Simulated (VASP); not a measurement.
# Infrared lines of CsCdCl₃

CsCdCl₃, cubic, space group Pm3̄m (No. 221); a = 5.124 Å. The modes were computed with LDA in VASP (8 × 8 × 8 k-points), at the computed lattice constants. Each line is drawn with a width of 12 cm⁻¹, chosen for the plot; the lines are those of transverse modes, and the longitudinal ones of polar modes lie higher.

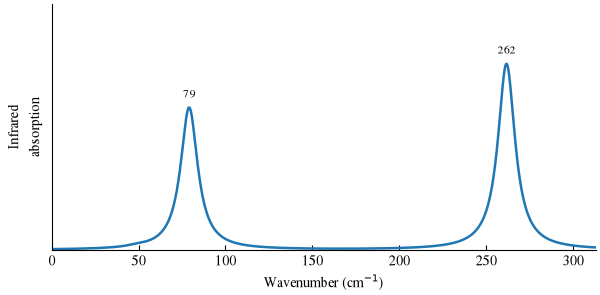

The primitive cell has five atoms, so there are 12 optical modes at the zone centre; they fall on four frequencies. The strongest infrared line is the one at 261.7 cm⁻¹.

| frequency (cm⁻¹) | modes | infrared (strongest = 100) |
| --- | --- | --- |
| 49.1 | 3 | 0.7 |
| 77.1 | 3 | 0 |
| 79.1 | 3 | 76 |
| 261.7 | 3 | 100 |

Run time: 6.7 min on 8 MPI ranks of Intel Xeon Platinum 8559C (Emerald Rapids), shared host (VASP, DFPT phonons and dielectric response, LDA, CsCdCl3, 5 atoms, k-mesh 8×8×8, cutoff 500 eV).
